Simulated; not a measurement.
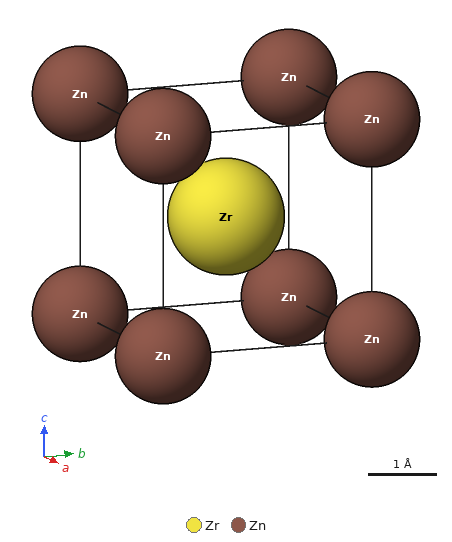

The input geometry (spheres-only view of the cell of the calculation, seen slightly off an axis).

## Elastic-constant calculation, with input and output: ZrZn (part 1 of 2)

System: ZrZn (2 atoms in the cell).
Method: DFT, r2SCAN, plane waves, PAW, no spin polarisation.

The structure derives from an entry of the Crystallography Open Database.

The input:
```yaml
crystal:
  lattice:
    - [3.32346026707, 0.0, 0.0]
    - [0.0, 3.32346026707, 0.0]
    - [0.0, 0.0, 3.32346026707]
  atoms:
    - { symbol: Zr, position: [0.5, 0.5, 0.5] }
    - { symbol: Zn, position: [0.0, 0.0, 0.0] }
kpoints:
  mp_grid: { grid: [14, 14, 14] }
scf:
  occupations: { method: fermi_dirac, width: 0.05 }
  lower_state_search: full
hamiltonian:
  xc: r2scan
  pseudopotentials: { kind: paw }
elastic:
  mode: relaxed_ion
  stencil: two_point
  amplitude: 0.005
```

Launch command:
```bash
dft run input.yaml --threads 1 --pin off --max-ram 2560MiB --backend cpu --events-out ev --progress --plain --runs-dir out
```

Log:
```
the run goes by scf.lower_state_search full: where its kind and settings allow, a search for a lower-energy state can add stability tests and further SCF calculations, which can take many times as long as the SCF (see the manual's entry of the key); standard usually adds fewer, off none
Engine: dft, x86_64-unknown-linux-gnu
Pseudopotentials: kind: paw
Pseudopotential: Zr, paw, valence charge 12, recommended cutoff 500 eV (meta_gga), Zr.paw
Pseudopotential: Zn, paw, valence charge 12, recommended cutoff 500 eV (meta_gga), Zn.paw
Functional definition: r2SCAN
  parameter k0 = 0.174
  parameter k1 = 0.065
  parameter a1 = 4.9479
  exchange = r2scan_x(k0 = k0, k1 = k1, a1 = a1)
  correlation = r2scan_c
Crystal: 2 atoms, lattice volume = 36.709 Å³
Basis set: ecut = 500 eV, 925 PW (Γ), exchange–correlation on 100×100×100 points (64 copies of the dense FFT grid, shifted against one another)
Bands: 16, of which v1, the nominal top of the filled ones, is band 12 counted from 1 (11 counted from 0)
Symmetry: 48 space group operations
Space group: Pm-3m (ITA 221), of the structure as read, at distance tolerance 3.3e-5 Å
k-points: 120 of 2744
Non-local potential: Zr, projectors of the file, l = 0: 3, l = 1: 2, l = 2: 2, l = 3: 2
Non-local potential: Zn, projectors of the file, l = 0: 2, l = 1: 2, l = 2: 3, l = 3: 1
PAW form: soft (Blöchl's): semilocal exchange-correlation on the pseudo side does not see the compensation charge
PAW frozen core: Zr, regenerated for the run's functional (the file was generated under x = pbe(κ = 0.804, μ = 0.2195149727645171), c = pbe(β = 0.06672455060314922))
PAW frozen core: Zn, regenerated for the run's functional (the file was generated under x = pbe(κ = 0.804, μ = 0.2195149727645171), c = pbe(β = 0.06672455060314922))
PAW one-centre angular grid: Zr, 590 points (default); XC on 160 Gauss nodes
PAW one-centre angular grid: Zn, 590 points (default); XC on 261 of its mesh's 2673 points in the sphere
Initial density: superposition of atomic densities (neutral atoms: chi_scale 0, normalization atom), corrected by the library's trained network
Initial wavefunctions: pseudopotential atomic-orbital guess
Functional: x = r2scan, c = r2scan; τ floored in thin density (d = 2e-4 eV/Å³)
SCF iter   1: F=-7521.280923 eV  HF=-7521.348857 eV  |F-HF|=6.79e-2  |Δ(HF+E_count)|=         —  Δρ=1.74e-2  dr2=9.35e-2  dr2_τ=7.01e-3  ethr=1.77e-3  ⟨swp⟩=5.7  Hψ=10432  notcnv=0
preconditioner: auto → none  [metal: Δε(μ)=0.034 eV  Ē_g=14.688 eV  σ=0.050 eV  W_gap=0.17  n_scr=6 (ndim 8)  ℏωp=28.7 eV  f_vac=0.000  D(μ)=0.44/eV (n_scr^D=0)  sad-step TF]
SCF iter   2: F=-7521.344438 eV  HF=-7521.357847 eV  |F-HF|=1.34e-2  |Δ(HF+E_count)|=   8.99e-3  Δρ=4.52e-3  dr2=9.47e-3  dr2_τ=7.78e-4  ethr=3.89e-4  ⟨swp⟩=2.0  Hψ=4794  notcnv=0
SCF iter   3: F=-7521.352192 eV  HF=-7521.352124 eV  |F-HF|=6.79e-5  |Δ(HF+E_count)|=   5.72e-3  Δρ=2.60e-3  dr2=9.23e-4  dr2_τ=5.39e-4  ethr=3.95e-5  ⟨swp⟩=2.0  Hψ=4309  notcnv=0
SCF iter   4: F=-7521.352342 eV  HF=-7521.352254 eV  |F-HF|=8.80e-5  |Δ(HF+E_count)|=   1.30e-4  Δρ=1.14e-3  dr2=1.73e-4  dr2_τ=1.51e-5  ethr=3.85e-6  ⟨swp⟩=2.9  Hψ=3859  notcnv=0
SCF iter   5: F=-7521.352379 eV  HF=-7521.352370 eV  |F-HF|=8.58e-6  |Δ(HF+E_count)|=   1.17e-4  Δρ=2.45e-4  dr2=1.03e-5  dr2_τ=1.41e-6  ethr=7.22e-7  ⟨swp⟩=2.5  Hψ=3903  notcnv=0
SCF iter   6: F=-7521.352384 eV  HF=-7521.352384 eV  |F-HF|=6.04e-8  |Δ(HF+E_count)|=   1.35e-5  Δρ=2.46e-5  dr2=1.12e-7  dr2_τ=3.01e-8  ethr=4.28e-8  ⟨swp⟩=2.5  Hψ=3702  notcnv=0
SCF iter   7: F=-7521.352382 eV  HF=-7521.352382 eV  |F-HF|=1.53e-9  |Δ(HF+E_count)|=   1.67e-6  Δρ=3.29e-6  dr2=2.45e-9  dr2_τ=1.01e-10  ethr=4.68e-10  ⟨swp⟩=2.0  Hψ=3301  notcnv=0
SCF iter   8: F=-7521.352382 eV  HF=-7521.352382 eV  |F-HF|=1.06e-10  |Δ(HF+E_count)|=   2.17e-9  Δρ=5.33e-7  dr2=1.84e-10  dr2_τ=1.09e-11  ethr=1.02e-11  ⟨swp⟩=2.0  Hψ=3303  notcnv=0
SCF iter   9: F=-7521.352382 eV  HF=-7521.352382 eV  |F-HF|=7.28e-12  |Δ(HF+E_count)|=  2.27e-11  Δρ=1.61e-7  dr2=6.44e-12  dr2_τ=8.81e-14  ethr=7.68e-13 (applied; sched 1.00e-12)  ⟨swp⟩=2.4  Hψ=3043  notcnv=0
SCF iter  10: F=-7521.352382 eV  HF=-7521.352382 eV  |F-HF|=9.09e-13  |Δ(HF+E_count)|=  3.64e-12  Δρ=2.00e-8  dr2=8.55e-14  dr2_τ=8.66e-16  ethr=1.00e-12  ⟨swp⟩=3.5  Hψ=8421  notcnv=0
the search or the solves at the SCF's close seem to have found levels that the self-consistency loop had missed (the run counts 1). By its estimate they hold under 1e-12 electrons; where the run keeps them, the occupations were computed again with them
SCF 1 converged in 10 iterations: F = -7521.352382 eV  dr2 = 8.55e-14
  greatest PAW one-centre occupation: 0.989 electrons in one spin orbital (limit 2), on the Zr atom at site 0 (counted from 0), in its partial waves of l = 0
Initial density: handed on by an earlier stage of this run
Initial wavefunctions: those handed on with the density
iter 1 solved again at ethr=1.00e-12 eV; its pass at ethr=3.10e-3 eV (dr2=1.46e-13 eV) is discarded
SCF iter   1: F=-7521.352382 eV  HF=-7521.352382 eV  |F-HF|=3.64e-12  |Δ(HF+E_count)|=         —  Δρ=2.00e-8  dr2=8.55e-14  dr2_τ=8.82e-16  ethr=1.00e-12  ⟨swp⟩=2.4  Hψ=10863  notcnv=0
preconditioner: auto → none  [metal: Δε(μ)=0.040 eV  Ē_g=14.473 eV  σ=0.050 eV  W_gap=0.20  n_scr=6 (ndim 8)  ℏωp=28.7 eV  f_vac=0.000  D(μ)=0.41/eV (n_scr^D=0)]
SCF iter   2: F=-7521.352382 eV  HF=-7521.352382 eV  |F-HF|=1.82e-12  |Δ(HF+E_count)|=  3.64e-12  Δρ=8.96e-9  dr2=1.65e-14  dr2_τ=1.33e-15  ethr=1.00e-12  ⟨swp⟩=4.5  Hψ=6909  notcnv=0
SCF 2 converged in 2 iterations: F = -7521.352382 eV  dr2 = 1.65e-14
Crystal: 2 atoms, lattice volume = 36.525 Å³
Symmetry: 16 space group operations
k-points: 288 of 2744
iter 1 solved again at ethr=1.14e-6 eV; its pass at ethr=3.10e-3 eV (dr2=2.72e-4 eV) is discarded
SCF iter   1: F=-7521.351820 eV  HF=-7521.351157 eV  |F-HF|=6.63e-4  |Δ(HF+E_count)|=         —  Δρ=8.15e-4  dr2=2.73e-4  dr2_τ=4.65e-4  ethr=1.14e-6  ⟨swp⟩=2.0  Hψ=28577  notcnv=0
preconditioner: auto → none  [metal: Δε(μ)=0.025 eV  Ē_g=14.482 eV  σ=0.050 eV  W_gap=0.13  n_scr=6 (ndim 8)  ℏωp=28.8 eV  f_vac=0.000  D(μ)=0.40/eV (n_scr^D=0)]
SCF iter   2: F=-7521.351937 eV  HF=-7521.352008 eV  |F-HF|=7.16e-5  |Δ(HF+E_count)|=   8.51e-4  Δρ=4.14e-4  dr2=4.16e-5  dr2_τ=2.95e-6  ethr=1.14e-6  ⟨swp⟩=2.0  Hψ=8818  notcnv=0
SCF iter   3: F=-7521.351987 eV  HF=-7521.351990 eV  |F-HF|=3.14e-6  |Δ(HF+E_count)|=   1.77e-5  Δρ=1.42e-4  dr2=5.41e-6  dr2_τ=3.12e-7  ethr=1.73e-7  ⟨swp⟩=2.0  Hψ=8050  notcnv=0
SCF iter   4: F=-7521.351990 eV  HF=-7521.351990 eV  |F-HF|=3.22e-7  |Δ(HF+E_count)|=   5.95e-7  Δρ=5.23e-5  dr2=4.97e-7  dr2_τ=2.51e-8  ethr=2.25e-8  ⟨swp⟩=2.0  Hψ=7595  notcnv=0
SCF iter   5: F=-7521.351991 eV  HF=-7521.351991 eV  |F-HF|=3.52e-8  |Δ(HF+E_count)|=   1.10e-6  Δρ=1.40e-5  dr2=2.68e-8  dr2_τ=2.21e-9  ethr=2.07e-9  ⟨swp⟩=2.0  Hψ=6924  notcnv=0
SCF iter   6: F=-7521.351991 eV  HF=-7521.351991 eV  |F-HF|=1.19e-9  |Δ(HF+E_count)|=   4.27e-8  Δρ=3.30e-6  dr2=4.33e-9  dr2_τ=6.39e-10  ethr=1.12e-10  ⟨swp⟩=2.0  Hψ=8062  notcnv=0
SCF iter   7: F=-7521.351991 eV  HF=-7521.351991 eV  |F-HF|=4.64e-11  |Δ(HF+E_count)|=  5.88e-10  Δρ=7.78e-7  dr2=1.17e-10  dr2_τ=1.69e-11  ethr=1.81e-11  ⟨swp⟩=2.0  Hψ=7648  notcnv=0
SCF iter   8: F=-7521.351991 eV  HF=-7521.351991 eV  |F-HF|=9.09e-13  |Δ(HF+E_count)|=  7.37e-11  Δρ=1.18e-7  dr2=2.89e-12  dr2_τ=2.39e-13  ethr=4.87e-13 (applied; sched 1.00e-12)  ⟨swp⟩=2.3  Hψ=7958  notcnv=0
SCF iter   9: F=-7521.351991 eV  HF=-7521.351991 eV  |F-HF|=9.09e-13  |Δ(HF+E_count)|=  1.82e-12  Δρ=1.84e-8  dr2=1.23e-13  dr2_τ=3.82e-15  ethr=1.20e-14 (applied; sched 1.00e-12)  ⟨swp⟩=2.0  Hψ=7601  notcnv=0
SCF iter  10: F=-7521.351991 eV  HF=-7521.351991 eV  |F-HF|=1.82e-12  |Δ(HF+E_count)|=  9.09e-13  Δρ=2.99e-9  dr2=2.85e-15  dr2_τ=3.87e-16  ethr=1.00e-12  ⟨swp⟩=4.0  Hψ=15540  notcnv=0
SCF 3 converged in 10 iterations: F = -7521.351991 eV  dr2 = 2.85e-15
Crystal: 2 atoms, lattice volume = 36.892 Å³
Basis set: ecut = 500 eV, 933 PW (Γ), exchange–correlation on 100×100×100 points (64 copies of the dense FFT grid, shifted against one another)
iter 1 solved again at ethr=7.81e-10 eV; its pass at ethr=3.10e-3 eV (dr2=1.87e-7 eV) is discarded
SCF iter   1: F=-7521.351914 eV  HF=-7521.351899 eV  |F-HF|=1.54e-5  |Δ(HF+E_count)|=         —  Δρ=9.80e-5  dr2=1.85e-7  dr2_τ=7.46e-8  ethr=7.81e-10  ⟨swp⟩=2.2  Hψ=27104  notcnv=0
preconditioner: auto → none  [metal: Δε(μ)=0.005 eV  Ē_g=14.453 eV  σ=0.050 eV  W_gap=0.03  n_scr=6 (ndim 8)  ℏωp=28.7 eV  f_vac=0.000  D(μ)=0.41/eV (n_scr^D=0)]
SCF iter   2: F=-7521.351914 eV  HF=-7521.351910 eV  |F-HF|=4.06e-6  |Δ(HF+E_count)|=   1.14e-5  Δρ=4.88e-5  dr2=2.32e-8  dr2_τ=2.05e-7  ethr=7.69e-10  ⟨swp⟩=2.0  Hψ=7512  notcnv=0
SCF iter   3: F=-7521.351914 eV  HF=-7521.351913 eV  |F-HF|=9.71e-7  |Δ(HF+E_count)|=   3.09e-6  Δρ=2.39e-5  dr2=6.26e-9  dr2_τ=4.86e-8  ethr=9.68e-11  ⟨swp⟩=2.0  Hψ=7513  notcnv=0
SCF iter   4: F=-7521.351914 eV  HF=-7521.351914 eV  |F-HF|=8.75e-8  |Δ(HF+E_count)|=   8.85e-7  Δρ=8.05e-6  dr2=3.57e-9  dr2_τ=4.61e-9  ethr=2.61e-11  ⟨swp⟩=2.0  Hψ=7561  notcnv=0
SCF iter   5: F=-7521.351914 eV  HF=-7521.351914 eV  |F-HF|=2.90e-10  |Δ(HF+E_count)|=   9.06e-8  Δρ=6.99e-7  dr2=7.29e-11  dr2_τ=1.17e-11  ethr=1.49e-11  ⟨swp⟩=2.0  Hψ=7451  notcnv=0
SCF iter   6: F=-7521.351914 eV  HF=-7521.351914 eV  |F-HF|=1.82e-12  |Δ(HF+E_count)|=  3.06e-10  Δρ=1.19e-7  dr2=3.48e-12  dr2_τ=8.82e-13  ethr=3.04e-13 (applied; sched 1.00e-12)  ⟨swp⟩=2.0  Hψ=8107  notcnv=0
SCF iter   7: F=-7521.351914 eV  HF=-7521.351914 eV  |F-HF|=2.73e-12  |Δ(HF+E_count)|=  4.55e-12  Δρ=4.47e-8  dr2=5.22e-13  dr2_τ=7.84e-14  ethr=1.45e-14 (applied; sched 1.00e-12)  ⟨swp⟩=2.0  Hψ=8078  notcnv=0
SCF iter   8: F=-7521.351914 eV  HF=-7521.351914 eV  |F-HF|=1.82e-12  |Δ(HF+E_count)|=  9.09e-13  Δρ=2.16e-8  dr2=5.17e-14  dr2_τ=2.33e-14  ethr=1.00e-12  ⟨swp⟩=4.1  Hψ=16221  notcnv=0
SCF 4 converged in 8 iterations: F = -7521.351914 eV  dr2 = 5.17e-14
Symmetry: 8 space group operations
k-points: 456 of 2744
iter 1 solved again at ethr=6.39e-8 eV; its pass at ethr=3.10e-3 eV (dr2=1.53e-5 eV) is discarded
```

The run behind this (2 atoms in its input) took 99 s (wall time) on one thread of Intel Xeon Platinum 8488C (Sapphire Rapids), with a peak memory of 0.71 GiB. The host was shared with other jobs. The program was a development build.
